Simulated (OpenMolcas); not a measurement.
# Tb³⁺ among point charges: CASSCF levels and susceptibility, part 2 of 2

Aim: the splitting of the states of Tb³⁺ in the field of 4 point charges, its lowest levels with spin-orbit coupling and its magnetic susceptibility.

OpenMolcas 26.06; ANO-RCC-VDZP, DKH2, active space 8 electrons in 7 orbitals (4f), orbitals: highest spin of each parity. Surroundings: 4 point charges of -2 e arranged as a tetrahedron (Td), 2.37 Å from the ion. Earlier steps stand in the parts before.

### Step 6. RASSI: spin-orbit coupling between the states

The input, a.inp:

```
&RASSI
NrOfJobIphs=2 7 62
1 2 3 4 5 6 7
1 2 3 4 5 6 7 8 9 10 11 12 13 14 15 16 17 18 19 20 21 22 23 24 25 26 27
28 29 30 31 32 33 34 35 36 37 38 39 40 41 42 43 44 45 46 47 48 49 50 51
52 53 54 55 56 57 58 59 60 61 62
IphNames
JOB001
JOB002
EJob
SpinOrbit
DIPRint=1.0
SOCoupling=1000.0
Subsets=2
Property=9
'ANGMOM' 1 'ANGMOM' 2 'ANGMOM' 3 'MLTPL  1' 1 'MLTPL  1' 2 'MLTPL  1' 3
'AMFI' 1 'AMFI' 2 'AMFI' 3
SOProperty=3
'ANGMOM' 1 'ANGMOM' 2 'ANGMOM' 3
```

Run with:

```console
> OMP_NUM_THREADS=1 MOLCAS_MEM=2252 MOLCAS_PROJECT=a pymolcas a.inp > a.log
```

The program printed:

```text
SPIN-FREE ENERGIES:
  (Shifted by EMIN (a.u.) =     -11702.7459422062)

 SF State       Relative EMIN(au)   Rel lowest level(eV)    D:o, cm**(-1)      L_eff

     1             0.0000000000        0.0000000000              0.0000         3.0
     2             0.0000000000        0.0000000000              0.0000         3.0
     3             0.0000000000        0.0000000000              0.0000         3.0
     4             0.0008457160        0.0230131042            185.6132         3.0
     5             0.0008457160        0.0230131042            185.6132         3.0
     6             0.0008457160        0.0230131042            185.6132         3.0
     7             0.0020660450        0.0562199482            453.4445         3.0
     8             0.1169183869        3.1815113864          25660.6199         2.0
     9             0.1169183869        3.1815113864          25660.6199         2.0
    10             0.1169183869        3.1815113864          25660.6199         2.0
    11             0.1169994991        3.1837185611          25678.4219         2.0
    12             0.1169994991        3.1837185611          25678.4219         2.0
    13             0.1330809417        3.6213169076          29207.8906         8.0
    14             0.1330809417        3.6213169076          29207.8906         8.0
    15             0.1330809417        3.6213169076          29207.8906         8.0
    16             0.1331513241        3.6232321099          29223.3378         8.0
    17             0.1331513241        3.6232321099          29223.3378         8.0
    18             0.1334051482        3.6301390148          29279.0457         8.0
    19             0.1334051482        3.6301390148          29279.0457         8.0
    20             0.1334051482        3.6301390148          29279.0457         8.0
    21             0.1336512732        3.6368364181          29333.0639         8.0
    22             0.1336512732        3.6368364181          29333.0639         8.0
    23             0.1336512732        3.6368364181          29333.0639         8.0
    24             0.1344315924        3.6580699848          29504.3242         8.0
    25             0.1344315924        3.6580699848          29504.3242         8.0
    26             0.1344544160        3.6586910472          29509.3334         8.0
    27             0.1344544160        3.6586910472          29509.3334         8.0
    28             0.1344544160        3.6586910472          29509.3334         8.0
    29             0.1344941370        3.6597719096          29518.0511         8.0
    30             0.1394822564        3.7955055545          30612.8168         4.0
    31             0.1396722035        3.8006742784          30654.5054         4.0
    32             0.1396722035        3.8006742784          30654.5054         4.0
    33             0.1396722035        3.8006742784          30654.5054         4.0
    34             0.1398134961        3.8045190457          30685.5155         4.0
    35             0.1398134961        3.8045190457          30685.5155         4.0
    36             0.1401099091        3.8125848531          30750.5706         4.0
    37             0.1401099091        3.8125848531          30750.5706         4.0
    38             0.1401099091        3.8125848531          30750.5706         4.0
    39             0.1609271626        4.3790511788          35319.4297         5.0
    40             0.1609271626        4.3790511788          35319.4297         5.0
Eigenvalues of complex Hamiltonian:
   -----------------------------------
  (Shifted by EMIN (a.u.) =     -11702.7459422062)

 SO State       Relative EMIN(au)   Rel lowest level(eV)    D:o, cm**(-1)     J-value

     1            -0.0167286810        0.0000000000              0.0000         5.8
     2            -0.0167286810        0.0000000000              0.0000         3.5
     3            -0.0166925874        0.0009821544              7.9216         5.7
     4            -0.0166925874        0.0009821544              7.9216         5.4
     5            -0.0166925874        0.0009821544              7.9216         2.8
     6            -0.0165766710        0.0041364004             33.3623         4.8
     7            -0.0161819805        0.0148764764            119.9869         4.4
     8            -0.0161819805        0.0148764764            119.9869         4.8
     9            -0.0161819805        0.0148764764            119.9869         5.2
    10            -0.0160609332        0.0181703422            146.5537         4.6
    11            -0.0160609332        0.0181703422            146.5537         4.9
    12            -0.0160609332        0.0181703422            146.5537         4.9
    13            -0.0159513054        0.0211534659            170.6142         4.8
    14            -0.0075394632        0.2500513536           2016.8002         4.2
    15            -0.0075394632        0.2500513537           2016.8002         4.2
    16            -0.0075394632        0.2500513536           2016.8002         3.6
    17            -0.0074734168        0.2518485667           2031.2957         3.8
    18            -0.0074734168        0.2518485667           2031.2957         4.2
    19            -0.0070374460        0.2637119370           2126.9802         3.7
    20            -0.0070374460        0.2637119370           2126.9802         4.6
    21            -0.0070374460        0.2637119370           2126.9802         3.7
    22            -0.0069490963        0.2661160558           2146.3707         3.5
    23            -0.0069490963        0.2661160557           2146.3707         3.5
    24            -0.0069490963        0.2661160557           2146.3707         4.8
    25            -0.0013969255        0.4171983195           3364.9314         3.1
    26            -0.0013969255        0.4171983194           3364.9314         3.1
    27            -0.0013969255        0.4171983194           3364.9314         3.3
    28            -0.0009163547        0.4302753167           3470.4045         3.5
    29            -0.0009163547        0.4302753167           3470.4045         2.8
    30            -0.0007409153        0.4350492671           3508.9090         3.8
    31            -0.0007409153        0.4350492671           3508.9090         3.8
    32            -0.0007409153        0.4350492671           3508.9090         1.6
    33            -0.0004684381        0.4424637490           3568.7108         3.2
    34             0.0038026826        0.5586868639           4506.1134         2.4
    35             0.0039662214        0.5631369813           4542.0061         2.4
    36             0.0039662214        0.5631369813           4542.0061         2.4
    37             0.0039662214        0.5631369813           4542.0061         2.4
    38             0.0041460398        0.5680300881           4581.4716         3.0
    39             0.0041460398        0.5680300881           4581.4716         2.0
    40             0.0041460398        0.5680300881           4581.4716         2.0
    41             0.0075275183        0.6600448081           5323.6204         2.0
Weights of the five most important spin-orbit-free states for each spin-orbit state.

 SO State  Total energy (au)           Spin-free states, spin, and weights
 -------------------------------------------------------------------------------------------------------
    1        -0.016729       3 3.0  0.3145    1 3.0  0.2111    2 3.0  0.1609    5 3.0  0.1171    6 3.0  0.0869
    2        -0.016729       2 3.0  0.2967    1 3.0  0.2466    3 3.0  0.1431    4 3.0  0.1094    6 3.0  0.1023
    3        -0.016693       3 3.0  0.2693    1 3.0  0.1963    2 3.0  0.1858    5 3.0  0.1500    6 3.0  0.1127
    4        -0.016693       3 3.0  0.2538    1 3.0  0.2278    2 3.0  0.1698    5 3.0  0.1455    4 3.0  0.1117
    5        -0.016693       2 3.0  0.2958    1 3.0  0.2273    4 3.0  0.1511    6 3.0  0.1444    3 3.0  0.1283
    6        -0.016577       2 3.0  0.1685    1 3.0  0.1685    3 3.0  0.1685    4 3.0  0.1549    6 3.0  0.1549
    7        -0.016182       5 3.0  0.1967    7 3.0  0.1846    1 3.0  0.1757    6 3.0  0.1337    2 3.0  0.1068
    8        -0.016182       7 3.0  0.1846    2 3.0  0.1812    4 3.0  0.1641    5 3.0  0.1624    6 3.0  0.1018
    9        -0.016182       6 3.0  0.1928    3 3.0  0.1850    7 3.0  0.1846    4 3.0  0.1663    1 3.0  0.1030
   10        -0.016061       7 3.0  0.2226    5 3.0  0.2023    6 3.0  0.1727    2 3.0  0.1199    1 3.0  0.1140
   11        -0.016061       7 3.0  0.2226    5 3.0  0.1784    6 3.0  0.1570    4 3.0  0.1527    3 3.0  0.1310
   12        -0.016061       7 3.0  0.2226    4 3.0  0.2222    6 3.0  0.1584    5 3.0  0.1075    3 3.0  0.1028
```

These steps: 68 s of run time, 1 thread of Arm Neoverse V1, shared host.

States without spin-orbit coupling:

| state | degeneracy | E (cm-1) | free-ion L (%) |
| --- | --- | --- | --- |
| 7T1 | 3 | 0 | F (100) |
| 7T2 | 3 | 186 | F (100) |
| 7A2 | 1 | 453 | F (100) |
| 5T2 | 3 | 25661 | D (100) |
| 5E | 2 | 25678 | D (100) |
| 5T2 | 3 | 29208 | L (100) |
| 5E | 2 | 29223 | L (100) |
| 5T1 | 3 | 29279 | L (100) |
| 5T2 | 3 | 29333 | L (100) |
| 5E | 2 | 29504 | L (100) |
| 5T1 | 3 | 29509 | L (100) |
| 5A1 | 1 | 29518 | L (100) |
| 5A1 | 1 | 30613 | G (100) |
| 5T1 | 3 | 30655 | G (100) |
| 5E | 2 | 30686 | G (100) |
| 5T2 | 3 | 30751 | G (100) |
| 5T1 | 3 | 35319 | H (100) |
| 5T2 | 3 | 35375 | H (100) |
| 5E | 2 | 35557 | H (100) |
| 5T1 | 3 | 35586 | H (100) |

With spin-orbit coupling:

| E (cm-1) | Degeneracy | Label | 2S+1 | J | abs mJ (%) |
| --- | --- | --- | --- | --- | --- |
| 0.0 | 2 | E | 7 | 6.00 | 0 (44) |
| 7.9 | 3 | T2 | 7 | 6.00 | 1 (54) |
| 33.4 | 1 | A2 | 7 | 6.00 | 2 (69) |
| 120.0 | 3 | T2 | 7 | 5.99 | 5 (40) |
| 146.6 | 3 | T1 | 7 | 5.99 | 4 (33) |
| 170.6 | 1 | A1 | 7 | 6.00 | 4 (87) |
| 2017 | 3 | T1 | 7 | 5.00 | 3 (57) |
| 2031 | 2 | E | 7 | 5.00 | 2 (50) |
| 2127 | 3 | T2 | 7 | 5.00 | 2 (33) |
| 2146 | 3 | T1 | 7 | 5.00 | 5 (35) |
| 3365 | 3 | T2 | 7 | 4.00 | 3 (58) |
| 3470 | 2 | E | 7 | 4.00 | 2 (50) |
| 3509 | 3 | T1 | 7 | 4.00 | 1 (58) |
| 3569 | 1 | A1 | 7 | 4.00 | 0 (58) |
| 4506 | 1 | A2 | 7 | 3.00 | 2 (100) |
| 4542 | 3 | T2 | 7 | 2.99 | 1 (42) |
| 4581 | 3 | T1 | 7 | 3.00 | 3 (41) |
| 5324 | 2 | E | 7 | 2.00 | 2 (50) |
| 5474 | 3 | T2 | 7 | 2.03 | 1 (66) |
| 5994 | 3 | T1 | 7 | 1.03 | 1 (66) |
| 6287 | 1 | A1 | 7 | 0.06 | 0 (100) |
| 24171 | 3 | T2 | 5 | 4.00 | 3 (58) |
| 24195 | 2 | E | 5 | 4.00 | 2 (50) |
| 24203 | 3 | T1 | 5 | 4.00 | 1 (58) |

The table of states holds 20 of 28 computed; the rest, higher up, is left out.

Powder χT (cm³ K/mol): 3.81 at 2 K, 7.62 at 5 K, 9.42 at 10 K, 10.27 at 20 K, 11.01 at 50 K, 11.47 at 100 K, 11.62 at 150 K, 11.69 at 200 K, 11.73 at 250 K, 11.75 at 300 K.

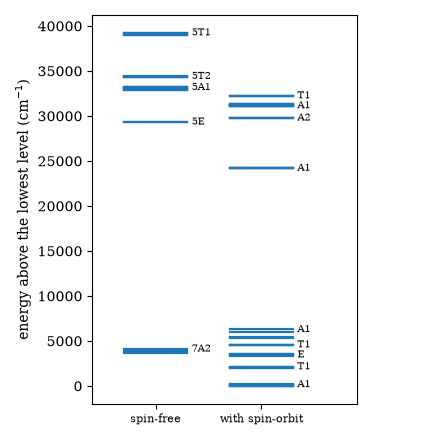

The states in the field without (left) and with (right) spin-orbit coupling.

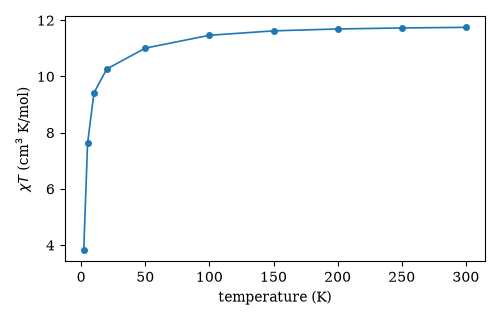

χT against temperature.

Stevens parameters of the J = 6 multiplet, 171 cm⁻¹ wide (cm⁻¹): B40 = -1.162e-02, B44 = -5.817e-02, B60 = 1.498e-06, B64 = -3.269e-05.

Orbitals of the lowest block (energies include the constant potential of the surroundings):

| shell | space | energy (hartree) | mean occupation | ⟨r²⟩ (bohr²) |
| --- | --- | --- | --- | --- |
| 1s | inactive | -1917.1296 | 2.000 | 0.000598 |
| 2s | inactive | -321.9431 | 2.000 | 0.00980 |
| 2p | inactive | -286.5056 | 6.000 | 0.00792 |
| 3s | inactive | -72.8715 | 2.000 | 0.0650 |
| 3p | inactive | -61.6486 | 6.000 | 0.0652 |
| 3d | inactive | -46.6811 | 10.000 | 0.0549 |
| 4s | inactive | -14.8599 | 2.000 | 0.331 |
| 4p | inactive | -11.0488 | 6.000 | 0.373 |
| 4d | inactive | -5.6250 | 10.000 | 0.452 |
| 4f | RAS2 |  | 8.000 | 0.817 |
| 5s | inactive | -1.4331 | 2.000 | 1.98 |
| 5p | inactive | -0.3929 | 6.000 | 2.62 |

### Step 7. Summary of results

This closing draws on all 2 parts.

```
                                            quantity                            value
                                              method                           CASSCF
                              spin-free ground state  7T1, 3-fold in its orbital part
first state of the same spin within the active space                  7T2 at 186 cm⁻¹
                                        lowest level   2-fold E, g = 0.00, 0.00, 0.00
                                          next level                         7.9 cm⁻¹
                                         χT at 300 K                  11.75 cm³ K/mol
                           effective moment at 300 K                          9.69 μB
```

The spin-free ground state (7T1) comes to 100 % from free-ion F terms and keeps the highest spin of the shell. The quintets, triplets rest on orbitals optimised for another spin in at least one step, which raises them against the optimised states. Not all states of the active space went into the spin-orbit step. High states of lower spin are left out of the spin-orbit mixing, and CASSCF puts spin-flip levels too high. Point charges carry no covalency, so the field is a model and not that of real ligands.
